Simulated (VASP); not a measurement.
# FeP: structure and properties in VASP, part 2 of 6

Wanted: the relaxed cell of FeP and its properties. The start is a cell from a database of measured crystal structures.

VASP 6.6.1; r2SCAN, spin-polarised from a ferromagnetic start; plane waves and PAW (Fe, P).

Still holding for the runs below: The magnetic state follows from one typed start and may not be the lowest. Experiment finds antiferromagnetic order in this phase (below 120 K, arxiv:2003.10968), so this ferromagnetic run describes another state. The k-mesh is coarse for a metal.

So far, moment of the cell, from the last line of the log (μB): step 2 (full relaxation (r2SCAN)) 1.94.

**3. Second relaxation**

The basis stayed that of the start cell while the cell moved. A rerun from the cell reached resets it; the error of the finite cutoff stays.

Input file INCAR:

```
SYSTEM = FeP
PREC = Accurate
ENCUT = 400
EDIFF = 1E-06
NELM = 100
ISMEAR = 0
SIGMA = 0.05
LREAL = .FALSE.
ALGO = Normal
METAGGA = R2SCAN
LASPH = .TRUE.
NBANDS = 45
ISPIN = 2
MAGMOM = 3 3 3 3 0 0 0 0
LMAXMIX = 4
LORBIT = 11
LWAVE = .FALSE.
LCHARG = .FALSE.
KPAR = 4
IBRION = 2
NSW = 60
ISIF = 3
EDIFFG = -0.01
```

Input file POSCAR:

```
FeP
1.0
    5.1333193509      0.0000000000      0.0000000000
    0.0000000000      3.0389749313      0.0000000000
    0.0000000000      0.0000000000      5.7100372204
Fe P
4 4
Direct
    0.0011990440      0.7500000000      0.2014574604
    0.9988009560      0.2500000000      0.7985425396
    0.4988009560      0.2500000000      0.7014574604
    0.5011990440      0.7500000000      0.2985425396
    0.8096038199      0.7500000000      0.5674199186
    0.1903961801      0.2500000000      0.4325800814
    0.6903961801      0.2500000000      0.0674199186
    0.3096038199      0.7500000000      0.9325800814
```

Input file KPOINTS:

```
Automatic mesh
0
Gamma
4 6 4
0 0 0
```

Potentials, in the order of the species: Fe and P (PBE family, release 64).

On the command line:

```sh
mpirun -np 4 vasp_std
```

The log of the run:

```text
[banner, memory and clock lines left out]
running    4 mpi-ranks, on    1 nodes
 distrk:  each k-point on    1 cores,    4 groups
 distr:  one band on    1 cores,    1 groups

 POSCAR found type information on POSCAR FeP
 POSCAR found :  2 types and       8 ions
 [... a notice as in an earlier step ...]

 LDA part: xc-table for (None), standard interpolation
 POSCAR, INCAR and KPOINTS ok, starting setup
 FFT: planning ... GRIDC
 FFT: planning ... GRID_SOFT
 FFT: planning ... GRID
 WAVECAR not read
 entering main loop
       N       E                     dE             d eps       ncg     rms          rms(c)
DAV:   1     0.346882896199E+03    0.34688E+03   -0.18243E+04  6480   0.111E+03
DAV:   2    -0.691704918843E+02   -0.41605E+03   -0.38615E+03  6540   0.302E+02
DAV:   3    -0.105984811033E+03   -0.36814E+02   -0.34275E+02  7423   0.104E+02
DAV:   4    -0.107564883977E+03   -0.15801E+01   -0.15600E+01  8380   0.210E+01
DAV:   5    -0.107614560641E+03   -0.49677E-01   -0.49625E-01  8255   0.341E+00    0.387E+01
DAV:   6    -0.106390944407E+03    0.12236E+01   -0.72924E+01  8415   0.117E+02    0.327E+01
DAV:   7    -0.956135044150E+02    0.10777E+02   -0.30862E+01  7580   0.856E+01    0.130E+01
DAV:   8    -0.965741587258E+02   -0.96065E+00   -0.35972E+00  8241   0.842E+00    0.630E+00
DAV:   9    -0.965947176225E+02   -0.20559E-01   -0.33049E-01  8764   0.693E+00    0.267E+00
DAV:  10    -0.966524213557E+02   -0.57704E-01   -0.11382E-01 10084   0.305E+00    0.174E+00
DAV:  11    -0.966790688359E+02   -0.26647E-01   -0.37213E-02  9742   0.223E+00    0.690E-01
DAV:  12    -0.966836152484E+02   -0.45464E-02   -0.11129E-02  8823   0.959E-01    0.362E-01
DAV:  13    -0.966849662020E+02   -0.13510E-02   -0.16907E-03  8798   0.307E-01    0.179E-01
DAV:  14    -0.966851851497E+02   -0.21895E-03   -0.30782E-04  7683   0.155E-01    0.766E-02
DAV:  15    -0.966852441104E+02   -0.58961E-04   -0.93112E-05  9049   0.706E-02    0.301E-02
DAV:  16    -0.966852505114E+02   -0.64010E-05   -0.21670E-05  8783   0.399E-02    0.973E-03
DAV:  17    -0.966852529097E+02   -0.23983E-05   -0.54224E-06  6817   0.161E-02    0.549E-03
DAV:  18    -0.966852532241E+02   -0.31441E-06   -0.74404E-07  3750   0.814E-03
   1 F= -.96685253E+02 E0= -.96684577E+02  d E =-.966853E+02  mag=     1.9406
 curvature:   0.00 expect dE= 0.000E+00 dE for cont linesearch  0.000E+00
 trial: gam= 0.00000 g(F)=  0.800E-05 g(S)=  0.137E-04 ort = 0.000E+00 (trialstep = 0.100E+01)
 search vector abs. value=  0.217E-04
 reached required accuracy - stopping structural energy minimisation
```

Wall time 78 s (4 MPI ranks of Intel Xeon 6975P-C (Granite Rapids), shared host); peak memory 1.1 GiB; 4.6 min of CPU time.

Parts of OUTCAR (step 3):

```text
  LATTYP: Found a simple orthorhombic cell.
 ALAT       =     3.0389749313
 B/A-ratio  =     1.6891614663
 C/A-ratio  =     1.8789352823

 Found     36 irreducible k-points:

   ENCUT  =  400.0 eV  29.40 Ry    5.42 a.u.   8.37  4.96  9.31*2*pi/ulx,y,z

   NELECT =      52.0000    total number of electrons

 E-fermi :   9.7723

 spin component 1
 k-point     1 :       0.0000    0.0000    0.0000
  band No.  band energies     occupation
    ...
     23       8.6761      1.00000
     24       8.7292      1.00000
     25       8.7592      1.00000
     26       9.0763      1.00000
     27       9.0924      1.00000
     28       9.9295      0.00000
     29      11.1643      0.00000
     30      11.4279      0.00000
     31      12.9528      0.00000
     32      13.0850      0.00000
    ...

 k-point     2 :       0.2500    0.0000    0.0000
  band No.  band energies     occupation
    ...
     22       8.3791      1.00000
     23       8.4900      1.00000
     24       8.7792      1.00000
     25       9.0096      1.00000
     26       9.0480      1.00000
     27       9.9138      0.00003
     28      10.0415      0.00000
     29      11.7118      0.00000
     30      11.8975      0.00000
     31      11.9624      0.00000
    ...

 k-point     3 :       0.5000    0.0000    0.0000
  band No.  band energies     occupation
    ...
     22       8.1088      1.00000
     23       8.7683      1.00000
     24       8.7683      1.00000
     25       8.8982      1.00000
     26       8.8982      1.00000
     27      10.5524      0.00000
     28      10.5524      0.00000
     29      11.4717      0.00000
     30      11.4717      0.00000
     31      12.5786      0.00000
    ...

 k-point     4 :       0.0000    0.1667    0.0000
  band No.  band energies     occupation
    ...
     23       8.5893      1.00000
     24       8.7691      1.00000
     25       8.8972      1.00000
     26       8.9102      1.00000
     27       9.0681      1.00000
     28      10.0523      0.00000
     29      11.0705      0.00000
     30      11.6143      0.00000
     31      11.6420      0.00000
     32      11.8546      0.00000
    ...

  Total       -0.0349675     -0.0142069     -0.0290826      0.0000000      0.0000000      0.0000000
  in kB       -0.6289415     -0.2555327     -0.5230939      0.0000000      0.0000000      0.0000000
  external PRESSURE =      -0.4691894 kB  Pullay stress =       0.0000000 kB

  energy-cutoff  :      400.00
  volume of cell :       89.08
      direct lattice vectors                 reciprocal lattice vectors
     5.133319351  0.000000000  0.000000000     0.194805725  0.000000000  0.000000000
     0.000000000  3.038974931  0.000000000     0.000000000  0.329058325  0.000000000
     0.000000000  0.000000000  5.710037220     0.000000000  0.000000000  0.175130207

 POSITION                                       TOTAL-FORCE (eV/Angst)
 -----------------------------------------------------------------------------------
      0.00616      2.27923      1.15033         0.003617     -0.000000     -0.004139
      5.12716      0.75974      4.55971        -0.003617     -0.000000      0.004139
      2.56050      0.75974      4.00535        -0.003617      0.000000     -0.004139
      2.57281      2.27923      1.70469         0.003617     -0.000000      0.004139
      4.15595      2.27923      3.23999         0.003281      0.000000      0.000695
      0.97736      0.75974      2.47005        -0.003281      0.000000     -0.000695
      3.54402      0.75974      0.38497        -0.003281      0.000000      0.000695
      1.58930      2.27923      5.32507         0.003281      0.000000     -0.000695
 -----------------------------------------------------------------------------------
    total drift:                                0.000000     -0.000000     -0.000000

  FREE ENERGIE OF THE ION-ELECTRON SYSTEM (eV)
  ---------------------------------------------------
  free  energy   TOTEN  =       -96.6852532241 eV

  energy  without entropy=      -96.6838998094  energy(sigma->0) =      -96.68457652

 total charge
# of ion       s       p       d       tot
------------------------------------------
    1        0.455   0.703   6.602   7.760
    2        0.455   0.703   6.602   7.760
    3        0.455   0.703   6.602   7.760
    4        0.455   0.703   6.602   7.760
    5        1.009   1.463   0.000   2.473
    6        1.009   1.463   0.000   2.473
    7        1.009   1.463   0.000   2.473
    8        1.009   1.463   0.000   2.473
--------------------------------------------------
tot          5.857   8.664  26.410  40.931

 magnetization (x)
# of ion       s       p       d       tot
------------------------------------------
    1        0.006  -0.001   0.540   0.545
    2        0.006  -0.001   0.540   0.545
    3        0.006  -0.001   0.540   0.545
    4        0.006  -0.001   0.540   0.545
    5       -0.003  -0.020   0.000  -0.023
    6       -0.003  -0.020   0.000  -0.023
    7       -0.003  -0.020   0.000  -0.023
    8       -0.003  -0.020   0.000  -0.023
--------------------------------------------------
tot          0.014  -0.086   2.159   2.086

[... 6 parts as in an earlier step ...]

[... 10 further parts left out ...]
```

Little changed from the start: no atom moved by 0.005 Å and no cell edge by 0.1 %.

This step gave:

```yaml
free_energy_toten: -96.6853 eV
energy_at_zero_smearing: -96.6846 eV
pressure: -0.04692 GPa
scf_cycles_over_all_ionic_steps: 18
```

It ends with a largest force of 0.005 eV/Å and a pressure of -0.05 GPa. The volume moved by under 0.01 %: the run met its threshold at the first step.

**4. Single point with fields (r2SCAN)**

The relaxed cell gets a fresh self-consistent run, on a basis set for its own volume, to fix the density and to check the remaining stress.

INCAR, as its differences from that of step 3:

```diff
@@ -17,7 +17,5 @@
 LWAVE = .FALSE.
-LCHARG = .FALSE.
-KPAR = 4
-IBRION = 2
-NSW = 60
-ISIF = 3
-EDIFFG = -0.01
+LCHARG = .TRUE.
+ISIF = 2
+LELF = .TRUE.
+LVHAR = .TRUE.
```

POSCAR is that of step 3.

KPOINTS is that of step 3.

On the command line:

```sh
mpirun -np 4 vasp_std
```

The log of the run:

```text
[banner, memory and clock lines left out]
running    4 mpi-ranks, on    1 nodes
 distrk:  each k-point on    4 cores,    1 groups
 distr:  one band on    1 cores,    4 groups

 POSCAR found type information on POSCAR FeP
 POSCAR found :  2 types and       8 ions
 [... a notice as in an earlier step ...]

 LDA part: xc-table for (None), standard interpolation
|                                                                             |
|           W    W    AA    RRRRR   N    N  II  N    N   GGGG   !!!           |
|           W    W   A  A   R    R  NN   N  II  NN   N  G    G  !!!           |
|           W    W  A    A  R    R  N N  N  II  N N  N  G       !!!           |
|           W WW W  AAAAAA  RRRRR   N  N N  II  N  N N  G  GGG   !            |
|           WW  WW  A    A  R   R   N   NN  II  N   NN  G    G                |
|           W    W  A    A  R    R  N    N  II  N    N   GGGG   !!!           |
|                                                                             |
|     The number of bands has been changed from the values supplied in        |
|     The orbitals not found in the WAVECAR file will be initialized with     |
|     random numbers, which is usually adequate. For correlated               |
|     calculations, however, you should redo the groundstate calculation.     |
|     I found NBANDS = 45. Now, NBANDS = 48.                                  |
|                                                                             |

 POSCAR, INCAR and KPOINTS ok, starting setup
 FFT: planning ... GRIDC
 FFT: planning ... GRID_SOFT
 FFT: planning ... GRID
 WAVECAR not read
 entering main loop
       N       E                     dE             d eps       ncg     rms          rms(c)
DAV:   1     0.344131802564E+03    0.34413E+03   -0.17952E+04  6912   0.104E+03
DAV:   2    -0.689462189705E+02   -0.41308E+03   -0.37975E+03  7048   0.287E+02
DAV:   3    -0.106154963406E+03   -0.37209E+02   -0.34542E+02  7944   0.987E+01
DAV:   4    -0.107572205535E+03   -0.14172E+01   -0.14022E+01  8640   0.193E+01
DAV:   5    -0.107615045472E+03   -0.42840E-01   -0.42812E-01  8592   0.300E+00    0.387E+01
DAV:   6    -0.106427902915E+03    0.11871E+01   -0.61761E+01  8824   0.110E+02    0.327E+01
DAV:   7    -0.956765445432E+02    0.10751E+02   -0.27599E+01  8184   0.803E+01    0.129E+01
DAV:   8    -0.965585388941E+02   -0.88199E+00   -0.28026E+00  8904   0.743E+00    0.621E+00
DAV:   9    -0.965951113818E+02   -0.36572E-01   -0.26876E-01  9336   0.615E+00    0.265E+00
DAV:  10    -0.966540739111E+02   -0.58963E-01   -0.10842E-01 10744   0.287E+00    0.169E+00
DAV:  11    -0.966793899820E+02   -0.25316E-01   -0.32586E-02 10512   0.201E+00    0.653E-01
DAV:  12    -0.966838078682E+02   -0.44179E-02   -0.99940E-03  9504   0.833E-01    0.333E-01
DAV:  13    -0.966850200496E+02   -0.12122E-02   -0.15404E-03  9232   0.278E-01    0.176E-01
DAV:  14    -0.966851944279E+02   -0.17438E-03   -0.26115E-04  8512   0.136E-01    0.714E-02
DAV:  15    -0.966852456270E+02   -0.51199E-04   -0.82282E-05  9800   0.649E-02    0.268E-02
DAV:  16    -0.966852511715E+02   -0.55445E-05   -0.17712E-05  9472   0.342E-02    0.876E-03
DAV:  17    -0.966852530726E+02   -0.19010E-05   -0.41177E-06  7416   0.138E-02    0.491E-03
DAV:  18    -0.966852532830E+02   -0.21046E-06   -0.59028E-07  4344   0.704E-03
   1 F= -.96685253E+02 E0= -.96684577E+02  d E =-.135353E-02  mag=     1.9406
```

Wall time 86 s (4 MPI ranks); peak memory 0.66 GiB; 5 min of CPU time.

Parts of OUTCAR (step 4):

```text
 Found     36 irreducible k-points:

   k-points           NKPTS =     36   k-points in BZ     NKDIM =     36   number of bands    NBANDS=     48

   NELECT =      52.0000    total number of electrons

 E-fermi :   9.7723

 spin component 1
 k-point     1 :       0.0000    0.0000    0.0000
  band No.  band energies     occupation
    ...
     23       8.6761      1.00000
     24       8.7291      1.00000
     25       8.7592      1.00000
     26       9.0763      1.00000
     27       9.0924      1.00000
     28       9.9295      0.00000
     29      11.1643      0.00000
     30      11.4279      0.00000
     31      12.9528      0.00000
     32      13.0850      0.00000
    ...

 k-point     2 :       0.2500    0.0000    0.0000
  band No.  band energies     occupation
    ...
     22       8.3791      1.00000
     23       8.4899      1.00000
     24       8.7792      1.00000
     25       9.0096      1.00000
     26       9.0480      1.00000
     27       9.9138      0.00003
     28      10.0414      0.00000
     29      11.7118      0.00000
     30      11.8974      0.00000
     31      11.9624      0.00000
    ...

 k-point     4 :       0.0000    0.1667    0.0000
  band No.  band energies     occupation
    ...
     23       8.5893      1.00000
     24       8.7691      1.00000
     25       8.8972      1.00000
     26       8.9102      1.00000
     27       9.0682      1.00000
     28      10.0523      0.00000
     29      11.0705      0.00000
     30      11.6143      0.00000
     31      11.6420      0.00000
     32      11.8546      0.00000
    ...

 k-point     5 :       0.2500    0.1667    0.0000
  band No.  band energies     occupation
    ...
     23       8.4351      1.00000
     24       8.7627      1.00000
     25       9.0287      1.00000
     26       9.1224      1.00000
     27       9.3911      1.00000
     28      10.1670      0.00000
     29      11.1030      0.00000
     30      11.8423      0.00000
     31      12.0700      0.00000
     32      12.2703      0.00000
    ...

  Total       -0.0353673     -0.0146535     -0.0296960     -0.0000000      0.0000000      0.0000000
  in kB       -0.6361331     -0.2635651     -0.5341273     -0.0000000      0.0000000      0.0000000
  external PRESSURE =      -0.4779418 kB  Pullay stress =       0.0000000 kB

 POSITION                                       TOTAL-FORCE (eV/Angst)
 -----------------------------------------------------------------------------------
      0.00616      2.27923      1.15033         0.003631      0.000000     -0.004121
      5.12716      0.75974      4.55971        -0.003631     -0.000000      0.004121
      2.56050      0.75974      4.00535        -0.003631      0.000000     -0.004121
      2.57281      2.27923      1.70469         0.003631     -0.000000      0.004121
      4.15595      2.27923      3.23999         0.003281     -0.000000      0.000692
      0.97736      0.75974      2.47005        -0.003281     -0.000000     -0.000692
      3.54402      0.75974      0.38497        -0.003281     -0.000000      0.000692
      1.58930      2.27923      5.32507         0.003281     -0.000000     -0.000692
 -----------------------------------------------------------------------------------
    total drift:                                0.000000     -0.000000     -0.000000

  FREE ENERGIE OF THE ION-ELECTRON SYSTEM (eV)
  ---------------------------------------------------
  free  energy   TOTEN  =       -96.6852532830 eV

  energy  without entropy=      -96.6838997498  energy(sigma->0) =      -96.68457652

[... 16 parts as in an earlier step ...]

[... 3 further parts left out ...]
```

With spin, VASP writes an ELF for each channel.

This step gave:

| Item | Value |
| --- | --- |
| SCF cycles | 18 |
| bands | 48 |
| pressure | -0.04779 GPa |

Valence electrons inside each PAW sphere by angular momentum. Sphere charges, by row:

```tsv
atom	s (e)	p (e)	d (e)	tot (e)
Fe1	0.455	0.703	6.602	7.76
Fe2	0.455	0.703	6.602	7.76
Fe3	0.455	0.703	6.602	7.76
Fe4	0.455	0.703	6.602	7.76
P5	1.009	1.463	0	2.473
P6	1.009	1.463	0	2.473
P7	1.009	1.463	0	2.473
P8	1.009	1.463	0	2.473
```

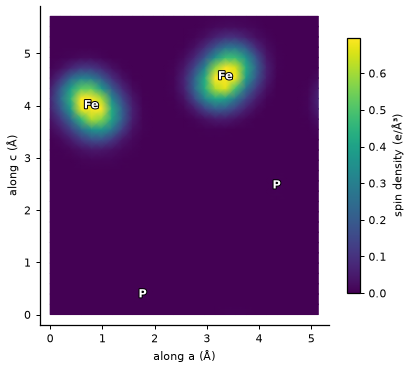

Spin density in the ac plane at fractional y = 0.250, with atoms of Fe and P within 0.2 Å of it. The map starts off the cell's origin, so that atoms lie inside it.

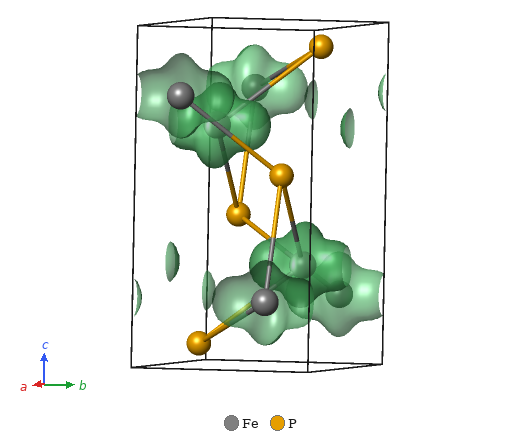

Surface of spin density = 0.12 e/Å³, which holds about 70 % of the integral of its size.

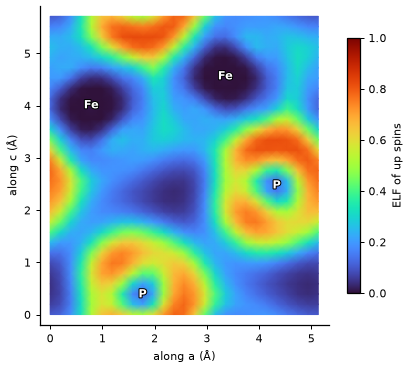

ELF of up spins in the ac plane at fractional y = 0.250, with atoms of Fe and P within 0.2 Å of it. It is the smooth field of the valence electrons, not physical close to the nuclei. The map starts off the cell's origin, so that atoms lie inside it.

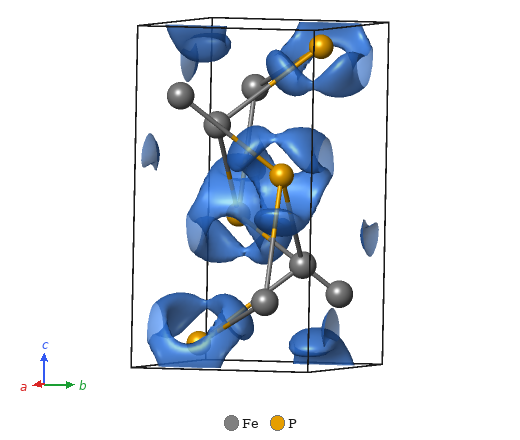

Surface of ELF of up spins = 0.76.

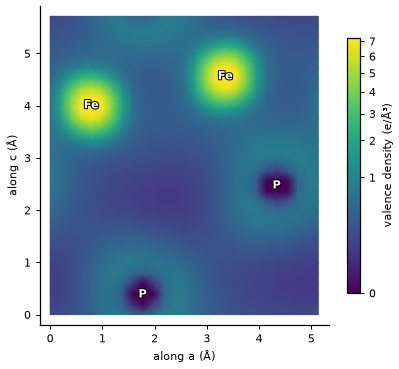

Valence density in the ac plane at fractional y = 0.250, with atoms of Fe and P within 0.2 Å of it. It is the smooth field of the valence electrons, not physical close to the nuclei. The map starts off the cell's origin, so that atoms lie inside it. The colour scale is stretched toward low values.

In this run the pressure is -0.05 GPa, small enough to go on.

(Part 2 of 6 ends here.)

[Lines on the potential files, build, host, timing and source positions are cut from VASP's logs without a mark.]

[Logs are printed without paths, hosts, clocks, repeated set-up lines and the standing remarks that a program may print on its own settings, such as how far it seeks lower states.]

[Hosts, paths, dates, database ids (printed as entryN), source tags and the programs' standing remarks are cut or masked in the printed files.]

[A measured line is paired with the nearest computed mode of its activity, which favours agreement.]

[In band tables of VASP the shares of atoms and orbitals are scaled to a sum of 1 inside the atoms' spheres.]
